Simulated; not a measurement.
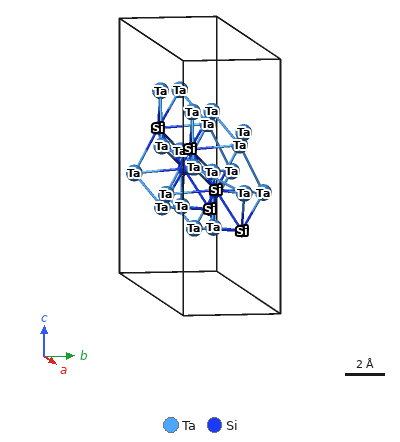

Fig. 1: The input geometry (ball-and-stick view of the 2 × 1 repeat of the cell, with the vacuum cut short, seen slightly off an axis). An atom can appear more than once, as a periodic image.

Geometry relaxation of Ta₈Si₃ (part 1 of 2)

System: Ta₈Si₃ (slab, 11 atoms in the cell).
Method: DFT PBE, scalar-relativistic, plane waves, PAW, no spin polarisation.

The structure derives from a Materials Project entry. The input holds or restrains some coordinates. Forces given for the steps count only the free coordinates. It belongs to a series of runs on one base structure; here: Si vacancy, atoms relaxed.

### The input
```yaml
crystal:
  lattice:
    - [5.0435429, 0.0, 0.0]
    - [1.26275619, 4.88290608, 0.0]
    - [0.0, 0.0, 26.5374586933]
  atoms:
    - { symbol: Ta, position: [0.2342478, 0.56143422, 0.3768258338] }
    - { symbol: Si, position: [0.69964408, 0.69964408, 0.389550603] }
    - { symbol: Ta, position: [0.83785394, 0.16504036, 0.4022753721] }
    - { symbol: Ta, position: [0.36119694, 0.03401052, 0.4504587683] }
    - { symbol: Si, position: [0.4994068, 0.4994068, 0.4631835374] }
    - { symbol: Ta, position: [0.96480307, 0.63761665, 0.4759083065] }
    - { symbol: Ta, position: [0.83377324, 0.16095966, 0.5240916935] }
    - { symbol: Si, position: [0.29916951, 0.29916951, 0.5368164626] }
    - { symbol: Ta, position: [0.43737937, 0.76456579, 0.5495412317] }
    - { symbol: Ta, position: [0.96072237, 0.63353595, 0.5977246279] }
    - { symbol: Ta, position: [0.56432851, 0.23714209, 0.6231741662] }
basis:
  ecutwfc: 420.0
  fft_grid_basis: typed
kpoints:
  mp_grid: { grid: [5, 5, 1] }
hamiltonian:
  xc: pbe
scf:
  occupations: { method: gaussian, width: 0.1 }
output:
  forces: true
  eigenvalues: true
efield:
  axis: 3
  dipole_correction: true
  ramp_width: 0.04
relax:
  adjacent_minimum: "off"
  f_tol: 0.04
  max_steps: 40
  constraints: [{ sites: [0, 1, 2, 3, 4, 5] }]
```

Run on 2 threads of Intel Xeon @ 2.50GHz (Skylake/Cascade Lake), 32 GiB of memory available, shared host.

Command:
```bash
dft run input.yaml --threads 2 --pin off --max-ram 4423MiB --backend cpu --events-out ev --progress --plain --runs-dir out
```

### The program's output
```
Engine: dft, x86_64-unknown-linux-gnu
Pseudopotentials: kind: paw
Pseudopotential: Ta, paw, valence charge 13, recommended cutoff 420 eV (normal), Ta.paw
Pseudopotential: Si, paw, valence charge 4, recommended cutoff 420 eV (normal), Si.paw
Functional definition: PBE
  parameter kappa = 0.804
  parameter beta = 0.06672455060314922
  exchange = pbe_x(kappa = kappa, mu = beta*pi^2/3)
  correlation = pbe_c(beta = beta)
Crystal: 11 atoms, lattice volume = 653.542 Å³
Basis set: ecut = 420 eV, 12851 PW (Γ), exchange–correlation on 72×72×360 points (8 copies of the dense FFT grid, shifted against one another)
Bands: 70, of which v1, the nominal top of the filled ones, is band 58 counted from 1 (57 counted from 0)
Symmetry: 1 space group operations
Space group: P1 (ITA 1), of the structure as read, at distance tolerance 8.7e-5 Å
k-points: 13 of 25 (time reversal used)
Non-local potential: Ta, projectors of the file, l = 0: 3, l = 1: 2, l = 2: 2, l = 3: 1
Non-local potential: Si, projectors of the file, l = 0: 2, l = 1: 2, l = 2: 2
PAW form: soft (Blöchl's): semilocal exchange-correlation on the pseudo side does not see the compensation charge
PAW one-centre angular grid: Ta, 590 points (default); XC on 64 Gauss nodes
PAW one-centre angular grid: Si, 110 points (default); XC on 64 Gauss nodes
Initial density: superposition of atomic densities (neutral atoms: chi_scale 0, normalization atom), corrected by the library's trained network
Initial wavefunctions: pseudopotential atomic-orbital guess
Functional: x = pbe(κ = 0.804, μ = 0.2195149727645171), c = pbe(β = 0.06672455060314922)
SCF iter   1: F=—  HF=-81360.266940 eV  |F-HF|=—  |Δ(HF+E_count)|=         —  Δρ=6.52e-3  dr2=5.09e0  ethr=1.77e-3  p=0.070 e·Å  D=1.94e-2 V/Å  ΔV_dip=-0.51 eV  dr2_dipole=2.03e0  V_vac-E_F(+/−)=3.67/4.19 eV  ⟨swp⟩=10.1  Hψ=4652  notcnv=0
efield: sawtooth ramp at fractional position 0.9800 (placed from the atoms, in the widest stretch of the axis that holds none; the zero of the levels goes with the place), width 0.0400; the density the first Hamiltonian is built on has a dipole p = 0.070 e·Å; the dipole correction subtracts the counter field D = 1.94e-2 V/Å, which shifts the + side's vacuum level by -0.51 eV against the − side's; the planar-averaged density in the ramp window peaks in size at 2.8e-6 e/Å³
preconditioner: auto → LDOS  [metal: Δε(μ)=0.011 eV  Ē_g=4.138 eV  σ=0.100 eV  W_gap=0.06  n_scr=92 (ndim 8)  ℏωp=10.5 eV  f_vac=0.610  D(μ)=13.74/eV (n_scr^D=86)  β→1.0]
SCF iter   2: F=—  HF=-81360.178490 eV  |F-HF|=—  |Δ(HF+E_count)|=   8.84e-2  Δρ=1.91e-3  dr2=2.83e-2  ethr=1.77e-3  p=0.003 e·Å  D=7.60e-4 V/Å  ΔV_dip=-0.02 eV  dr2_dipole=1.12e-3  V_vac-E_F(+/−)=3.81/3.83 eV  ⟨swp⟩=1.1  Hψ=1054  notcnv=0  defer=3
SCF iter   3: F=—  HF=-81360.182371 eV  |F-HF|=—  |Δ(HF+E_count)|=   3.88e-3  Δρ=1.19e-3  dr2=4.23e-2  ethr=2.44e-5  p=-0.002 e·Å  D=-6.27e-4 V/Å  ΔV_dip=0.02 eV  dr2_dipole=1.05e-2  V_vac-E_F(+/−)=3.81/3.79 eV  ⟨swp⟩=2.4  Hψ=1660  notcnv=0  defer=42
SCF iter   4: F=—  HF=-81360.179864 eV  |F-HF|=—  |Δ(HF+E_count)|=   2.51e-3  Δρ=2.54e-4  dr2=8.91e-4  ethr=2.44e-5  p=-0.007 e·Å  D=-1.88e-3 V/Å  ΔV_dip=0.05 eV  dr2_dipole=2.74e-6  V_vac-E_F(+/−)=3.81/3.76 eV  ⟨swp⟩=2.2  Hψ=1232  notcnv=0  defer=36
SCF iter   5: F=—  HF=-81360.179775 eV  |F-HF|=—  |Δ(HF+E_count)|=   8.91e-5  Δρ=9.97e-5  dr2=2.00e-4  ethr=7.68e-7  p=-0.008 e·Å  D=-2.26e-3 V/Å  ΔV_dip=0.06 eV  dr2_dipole=4.74e-7  V_vac-E_F(+/−)=3.81/3.75 eV  ⟨swp⟩=2.8  Hψ=1730  notcnv=0  defer=30
SCF iter   6: F=-81360.179745 eV  HF=-81360.179773 eV  |F-HF|=2.73e-5  |Δ(HF+E_count)|=   2.59e-6  Δρ=4.10e-5  dr2=3.67e-5  ethr=3.45e-8  p=-0.009 e·Å  D=-2.42e-3 V/Å  ΔV_dip=0.06 eV  dr2_dipole=2.54e-6  V_vac-E_F(+/−)=3.80/3.74 eV  ⟨swp⟩=14.2  Hψ=5128  notcnv=0
SCF 1 converged in 6 iterations: F = -81360.179745 eV  dr2 = 3.67e-5
  greatest PAW one-centre occupation: 0.999 electrons in one spin orbital (limit 2), on the Ta atom at site 3 (counted from 0), in its partial waves of l = 0
relax step   1: F+E_penalty+E_count = -81360.17974521 eV  Δ(F+E_penalty+E_count) = +0.000e0 eV  max|allowed force component| = 2.705e0 eV/Å  Δτ_max = 0.0000 Å  (6 SCF iters, dr2 threshold 4.00e-5 eV, accepted)
Initial density: handed on by an earlier stage of this run
Initial wavefunctions: those handed on with the density
iter 1 solved again at ethr=1.76e-3 eV; its pass at ethr=3.10e-3 eV (dr2=2.04e0 eV) is discarded
SCF iter   1: F=—  HF=-81360.920106 eV  |F-HF|=—  |Δ(HF+E_count)|=         —  Δρ=8.03e-3  dr2=2.17e0  ethr=1.76e-3  p=-0.009 e·Å  D=-2.42e-3 V/Å  ΔV_dip=0.06 eV  dr2_dipole=3.80e-1  V_vac-E_F(+/−)=3.87/3.81 eV  ⟨swp⟩=1.0  Hψ=3051  notcnv=0  defer=38
efield: sawtooth ramp at fractional position 0.9800 (handed on by an earlier solve), width 0.0400; the density the first Hamiltonian is built on has a dipole p = -0.009 e·Å; the dipole correction subtracts the counter field D = -2.42e-3 V/Å, which shifts the + side's vacuum level by +0.06 eV against the − side's; the planar-averaged density in the ramp window peaks in size at 2.6e-6 e/Å³
preconditioner: auto → LDOS  [metal: Δε(μ)=0.031 eV  Ē_g=4.261 eV  σ=0.100 eV  W_gap=0.18  n_scr=92 (ndim 8)  ℏωp=10.5 eV  f_vac=0.620  D(μ)=10.08/eV (n_scr^D=60)  β→1.0]
SCF iter   2: F=—  HF=-81360.847995 eV  |F-HF|=—  |Δ(HF+E_count)|=   7.21e-2  Δρ=4.85e-3  dr2=6.10e-1  ethr=1.76e-3  p=0.001 e·Å  D=3.09e-4 V/Å  ΔV_dip=-0.01 eV  dr2_dipole=2.23e-2  V_vac-E_F(+/−)=3.72/3.73 eV  ⟨swp⟩=3.0  Hψ=1375  notcnv=0  defer=38
SCF iter   3: F=—  HF=-81360.782724 eV  |F-HF|=—  |Δ(HF+E_count)|=   6.53e-2  Δρ=1.38e-3  dr2=5.51e-2  ethr=5.26e-4  p=-0.008 e·Å  D=-2.31e-3 V/Å  ΔV_dip=0.06 eV  dr2_dipole=3.91e-3  V_vac-E_F(+/−)=3.82/3.76 eV  ⟨swp⟩=3.2  Hψ=1767  notcnv=0  defer=38
SCF iter   4: F=—  HF=-81360.776208 eV  |F-HF|=—  |Δ(HF+E_count)|=   6.52e-3  Δρ=3.27e-4  dr2=3.86e-3  ethr=4.75e-5  p=-0.008 e·Å  D=-2.09e-3 V/Å  ΔV_dip=0.06 eV  dr2_dipole=8.93e-4  V_vac-E_F(+/−)=3.80/3.75 eV  ⟨swp⟩=2.4  Hψ=1354  notcnv=0  defer=46
SCF iter   5: F=—  HF=-81360.776626 eV  |F-HF|=—  |Δ(HF+E_count)|=   4.17e-4  Δρ=9.11e-5  dr2=1.51e-4  ethr=3.33e-6  p=-0.008 e·Å  D=-2.22e-3 V/Å  ΔV_dip=0.06 eV  dr2_dipole=8.84e-6  V_vac-E_F(+/−)=3.80/3.74 eV  ⟨swp⟩=2.1  Hψ=1183  notcnv=0  defer=46
SCF iter   6: F=-81360.776686 eV  HF=-81360.776691 eV  |F-HF|=5.03e-6  |Δ(HF+E_count)|=   6.53e-5  Δρ=3.60e-5  dr2=2.67e-5  ethr=8.62e-8  p=-0.008 e·Å  D=-2.28e-3 V/Å  ΔV_dip=0.06 eV  dr2_dipole=8.44e-7  V_vac-E_F(+/−)=3.80/3.74 eV  ⟨swp⟩=16.6  Hψ=4999  notcnv=0
SCF 2 converged in 6 iterations: F = -81360.776686 eV  dr2 = 2.67e-5
[... from here on the iterations of each SCF are left out, up to the last one ...]
relax step   2: F+E_penalty+E_count = -81360.77668582 eV  Δ(F+E_penalty+E_count) = -5.969e-1 eV  max|allowed force component| = 5.838e-1 eV/Å  Δτ_max = 0.1949 Å  (6 SCF iters, dr2 threshold 1.00e-4 eV, accepted)
efield: sawtooth ramp at fractional position 0.9800 (handed on by an earlier solve), width 0.0400; the density the first Hamiltonian is built on has a dipole p = -0.008 e·Å; the dipole correction subtracts the counter field D = -2.28e-3 V/Å, which shifts the + side's vacuum level by +0.06 eV against the − side's; the planar-averaged density in the ramp window peaks in size at 4.9e-7 e/Å³
preconditioner: auto → LDOS  [metal: Δε(μ)=0.005 eV  Ē_g=4.340 eV  σ=0.100 eV  W_gap=0.03  n_scr=92 (ndim 8)  ℏωp=10.5 eV  f_vac=0.624  D(μ)=8.97/eV (n_scr^D=42)  β→1.0]
SCF 3 converged in 6 iterations: F = -81360.892710 eV  dr2 = 1.21e-5
relax step   3: F+E_penalty+E_count = -81360.89271049 eV  Δ(F+E_penalty+E_count) = -1.160e-1 eV  max|allowed force component| = 3.662e-1 eV/Å  Δτ_max = 0.1949 Å  (6 SCF iters, dr2 threshold 2.13e-5 eV, accepted)
efield: sawtooth ramp at fractional position 0.9800 (handed on by an earlier solve), width 0.0400; the density the first Hamiltonian is built on has a dipole p = -0.011 e·Å; the dipole correction subtracts the counter field D = -2.97e-3 V/Å, which shifts the + side's vacuum level by +0.08 eV against the − side's; the planar-averaged density in the ramp window peaks in size at 1.1e-6 e/Å³
preconditioner: auto → LDOS  [metal: Δε(μ)=0.035 eV  Ē_g=4.300 eV  σ=0.100 eV  W_gap=0.20  n_scr=92 (ndim 8)  ℏωp=10.5 eV  f_vac=0.623  D(μ)=10.09/eV (n_scr^D=60)  β→1.0]
SCF 4 converged in 6 iterations: F = -81360.905557 eV  dr2 = 9.29e-7
relax step   4: F+E_penalty+E_count = -81360.90555688 eV  Δ(F+E_penalty+E_count) = -1.285e-2 eV  max|allowed force component| = 7.582e-2 eV/Å  Δτ_max = 0.0460 Å  (6 SCF iters, dr2 threshold 8.38e-6 eV, accepted)
efield: sawtooth ramp at fractional position 0.9800 (handed on by an earlier solve), width 0.0400; the density the first Hamiltonian is built on has a dipole p = -0.011 e·Å; the dipole correction subtracts the counter field D = -3.03e-3 V/Å, which shifts the + side's vacuum level by +0.08 eV against the − side's; the planar-averaged density in the ramp window peaks in size at 9.5e-7 e/Å³
preconditioner: auto → LDOS  [metal: Δε(μ)=0.031 eV  Ē_g=4.299 eV  σ=0.100 eV  W_gap=0.17  n_scr=92 (ndim 8)  ℏωp=10.5 eV  f_vac=0.623  D(μ)=9.87/eV (n_scr^D=58)  β→1.0]
SCF 5 converged in 7 iterations: F = -81360.906730 eV  dr2 = 3.71e-8
relax step   5: F+E_penalty+E_count = -81360.90672959 eV  Δ(F+E_penalty+E_count) = -1.173e-3 eV  max|allowed force component| = 6.712e-2 eV/Å  Δτ_max = 0.0316 Å  (7 SCF iters, accepted)
efield: sawtooth ramp at fractional position 0.9800 (handed on by an earlier solve), width 0.0400; the density the first Hamiltonian is built on has a dipole p = -0.010 e·Å; the dipole correction subtracts the counter field D = -2.72e-3 V/Å, which shifts the + side's vacuum level by +0.07 eV against the − side's; the planar-averaged density in the ramp window peaks in size at 4.5e-7 e/Å³
preconditioner: auto → LDOS  [metal: Δε(μ)=0.013 eV  Ē_g=4.317 eV  σ=0.100 eV  W_gap=0.08  n_scr=92 (ndim 8)  ℏωp=10.5 eV  f_vac=0.623  D(μ)=9.78/eV (n_scr^D=58)  β→1.0]
SCF 6 converged in 9 iterations: F = -81360.911591 eV  dr2 = 4.05e-8
relax step   6: F+E_penalty+E_count = -81360.91159061 eV  Δ(F+E_penalty+E_count) = -4.861e-3 eV  max|allowed force component| = 1.905e-1 eV/Å  Δτ_max = 0.1899 Å  (9 SCF iters, accepted)
efield: sawtooth ramp at fractional position 0.9800 (handed on by an earlier solve), width 0.0400; the density the first Hamiltonian is built on has a dipole p = -0.001 e·Å; the dipole correction subtracts the counter field D = -3.64e-4 V/Å, which shifts the + side's vacuum level by +0.01 eV against the − side's; the planar-averaged density in the ramp window peaks in size at 9.9e-7 e/Å³
preconditioner: auto → LDOS  [metal: Δε(μ)=0.007 eV  Ē_g=4.328 eV  σ=0.100 eV  W_gap=0.04  n_scr=92 (ndim 8)  ℏωp=10.5 eV  f_vac=0.623  D(μ)=9.87/eV (n_scr^D=58)  β→1.0]
SCF 7 converged in 6 iterations: F = -81360.923225 eV  dr2 = 2.73e-5
relax step   7: F+E_penalty+E_count = -81360.92322463 eV  Δ(F+E_penalty+E_count) = -1.163e-2 eV  max|allowed force component| = 1.285e-1 eV/Å  Δτ_max = 0.1382 Å  (6 SCF iters, dr2 threshold 2.84e-5 eV, accepted)
efield: sawtooth ramp at fractional position 0.9800 (handed on by an earlier solve), width 0.0400; the density the first Hamiltonian is built on has a dipole p = 0.004 e·Å; the dipole correction subtracts the counter field D = 1.13e-3 V/Å, which shifts the + side's vacuum level by -0.03 eV against the − side's; the planar-averaged density in the ramp window peaks in size at 1.1e-6 e/Å³
preconditioner: auto → LDOS  [metal: Δε(μ)=0.033 eV  Ē_g=4.310 eV  σ=0.100 eV  W_gap=0.18  n_scr=92 (ndim 8)  ℏωp=10.5 eV  f_vac=0.622  D(μ)=9.95/eV (n_scr^D=60)  β→1.0]
SCF 8 converged in 5 iterations: F = -81360.929466 eV  dr2 = 2.68e-6
relax step   8: F+E_penalty+E_count = -81360.92946576 eV  Δ(F+E_penalty+E_count) = -6.241e-3 eV  max|allowed force component| = 1.162e-1 eV/Å  Δτ_max = 0.0384 Å  (5 SCF iters, dr2 threshold 7.52e-6 eV, accepted)
efield: sawtooth ramp at fractional position 0.9800 (handed on by an earlier solve), width 0.0400; the density the first Hamiltonian is built on has a dipole p = 0.006 e·Å; the dipole correction subtracts the counter field D = 1.58e-3 V/Å, which shifts the + side's vacuum level by -0.04 eV against the − side's; the planar-averaged density in the ramp window peaks in size at 1.3e-6 e/Å³
preconditioner: auto → LDOS  [metal: Δε(μ)=0.039 eV  Ē_g=4.303 eV  σ=0.100 eV  W_gap=0.22  n_scr=92 (ndim 8)  ℏωp=10.5 eV  f_vac=0.622  D(μ)=9.84/eV (n_scr^D=58)  β→1.0]
SCF 9 converged in 6 iterations: F = -81360.930399 eV  dr2 = 1.63e-6
relax step   9: F+E_penalty+E_count = -81360.93039942 eV  Δ(F+E_penalty+E_count) = -9.337e-4 eV  max|allowed force component| = 1.487e-1 eV/Å  Δτ_max = 0.0388 Å  (6 SCF iters, dr2 threshold 6.15e-6 eV, accepted)
efield: sawtooth ramp at fractional position 0.9800 (handed on by an earlier solve), width 0.0400; the density the first Hamiltonian is built on has a dipole p = 0.004 e·Å; the dipole correction subtracts the counter field D = 1.16e-3 V/Å, which shifts the + side's vacuum level by -0.03 eV against the − side's; the planar-averaged density in the ramp window peaks in size at 1.2e-6 e/Å³
preconditioner: auto → LDOS  [metal: Δε(μ)=0.042 eV  Ē_g=4.309 eV  σ=0.100 eV  W_gap=0.23  n_scr=92 (ndim 8)  ℏωp=10.5 eV  f_vac=0.622  D(μ)=9.95/eV (n_scr^D=60)  β→1.0]
SCF 10 converged in 5 iterations: F = -81360.932052 eV  dr2 = 4.53e-6
relax step  10: F+E_penalty+E_count = -81360.93205190 eV  Δ(F+E_penalty+E_count) = -1.652e-3 eV  max|allowed force component| = 3.597e-2 eV/Å  Δτ_max = 0.0284 Å  (5 SCF iters, dr2 threshold 1.81e-5 eV, accepted)
iter 1 solved again at ethr=3.89e-9 eV; its pass at ethr=3.10e-3 eV (dr2=4.51e-6 eV) is discarded
SCF iter   1: F=—  HF=-81360.932063 eV  |F-HF|=—  |Δ(HF+E_count)|=         —  Δρ=1.62e-5  dr2=4.51e-6  ethr=3.89e-9  p=0.004 e·Å  D=1.01e-3 V/Å  ΔV_dip=-0.03 eV  dr2_dipole=4.43e-7  V_vac-E_F(+/−)=3.71/3.73 eV  ⟨swp⟩=1.0  Hψ=2210  notcnv=0
efield: sawtooth ramp at fractional position 0.9800 (handed on by an earlier solve), width 0.0400; the density the first Hamiltonian is built on has a dipole p = 0.004 e·Å; the dipole correction subtracts the counter field D = 1.01e-3 V/Å, which shifts the + side's vacuum level by -0.03 eV against the − side's; the planar-averaged density in the ramp window peaks in size at 1.2e-6 e/Å³
preconditioner: auto → LDOS  [metal: Δε(μ)=0.040 eV  Ē_g=4.307 eV  σ=0.100 eV  W_gap=0.22  n_scr=92 (ndim 8)  ℏωp=10.5 eV  f_vac=0.622  D(μ)=9.96/eV (n_scr^D=60)  β→1.0]
SCF iter   2: F=—  HF=-81360.932055 eV  |F-HF|=—  |Δ(HF+E_count)|=   8.04e-6  Δρ=1.36e-5  dr2=3.60e-6  ethr=3.89e-9  p=0.004 e·Å  D=1.00e-3 V/Å  ΔV_dip=-0.03 eV  dr2_dipole=2.03e-8  V_vac-E_F(+/−)=3.71/3.73 eV  ⟨swp⟩=2.0  Hψ=1509  notcnv=0
SCF iter   3: F=—  HF=-81360.932055 eV  |F-HF|=—  |Δ(HF+E_count)|=   2.47e-7  Δρ=3.38e-6  dr2=1.97e-7  ethr=3.11e-9  p=0.004 e·Å  D=9.96e-4 V/Å  ΔV_dip=-0.03 eV  dr2_dipole=1.09e-8  V_vac-E_F(+/−)=3.71/3.73 eV  ⟨swp⟩=2.0  Hψ=1246  notcnv=0
SCF iter   4: F=-81360.932055 eV  HF=-81360.932055 eV  |F-HF|=3.54e-8  |Δ(HF+E_count)|=   1.88e-7  Δρ=1.97e-6  dr2=7.87e-8  ethr=8.62e-11  p=0.004 e·Å  D=9.86e-4 V/Å  ΔV_dip=-0.03 eV  dr2_dipole=6.39e-9  V_vac-E_F(+/−)=3.71/3.73 eV  ⟨swp⟩=7.2  Hψ=3904  notcnv=0
SCF 11 converged in 4 iterations: F = -81360.932055 eV  dr2 = 7.87e-8
relax step  11: F+E_penalty+E_count = -81360.93205505 eV  Δ(F+E_penalty+E_count) = -3.150e-6 eV  max|allowed force component| = 3.579e-2 eV/Å  Δτ_max = 0.0000 Å  (4 SCF iters, accepted)
```

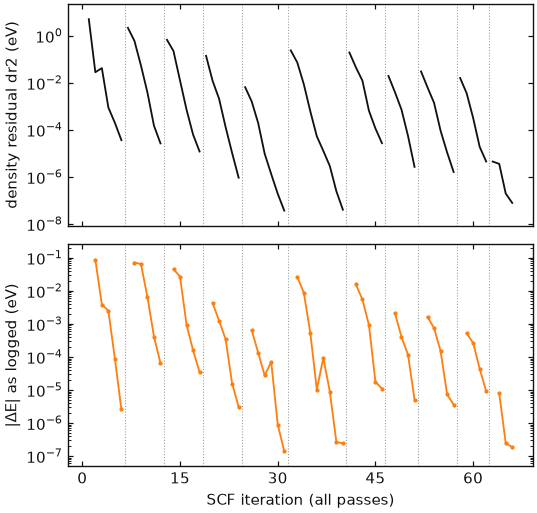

Fig. 2: Convergence of the self-consistent field: density residual dr2 and size of the energy change against the SCF iteration. The dotted lines part the SCF passes of the relaxation: geometry steps, rejected trials and re-solves on a re-selected basis. The 11 passes take 4 to 9 iterations each, 66 in all.

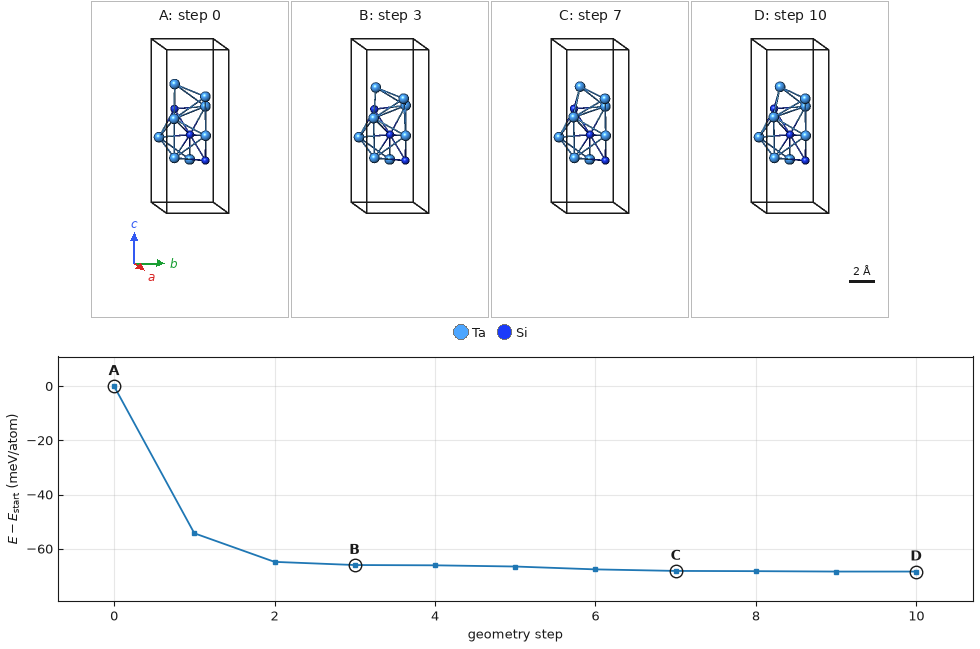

Fig. 3: Frames of the restrained relaxation (ball-and-stick view of the cell of the calculation, with the vacuum cut short, seen slightly off an axis) above the curves, on which the letters mark them (the first geometry is step 0 here and step 1 in the log).

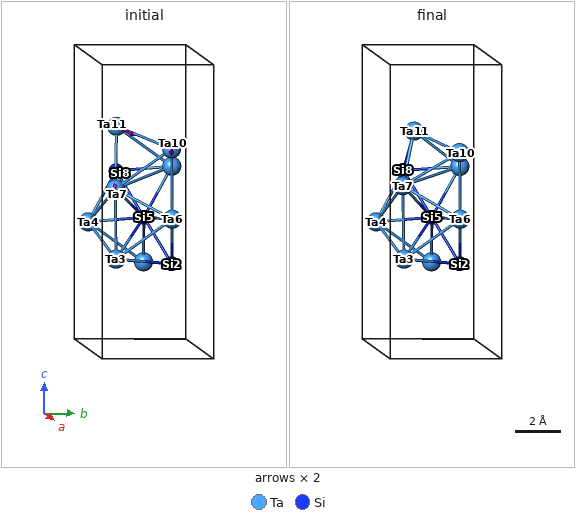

Fig. 4: Before (left) and after (right) the restrained relaxation, at one scale (ball-and-stick view of the cell of the calculation, with the vacuum cut short, seen slightly off an axis). The pink arrows give the displacements, magnified 2 times. Over 10 geometry steps the energy falls by 68.4 meV per atom. The largest force component goes from 2.7 to 0.036 eV/Å. The largest move is that of Ta11, 0.49 Å. By element the largest moves are Ta 0.49 Å, Si 0.05 Å. The cell doesn't change. Distances before and after: Ta9–Ta11 3.233 → 2.793 Å, Ta10–Ta11 3.233 → 2.855 Å, Ta7–Ta11 2.941 → 2.661 Å, Ta7–Ta10 3.233 → 3.023 Å. (Atoms are counted from 1 in the order of the input.)

Time and hardware: the PBE relaxation behind this (11 atoms in its input) took 5.2 min (wall time) on 2 threads of Intel Xeon Platinum 8259CL (Skylake/Cascade Lake). The machine was shared, so the time is rough. The program was a development build.
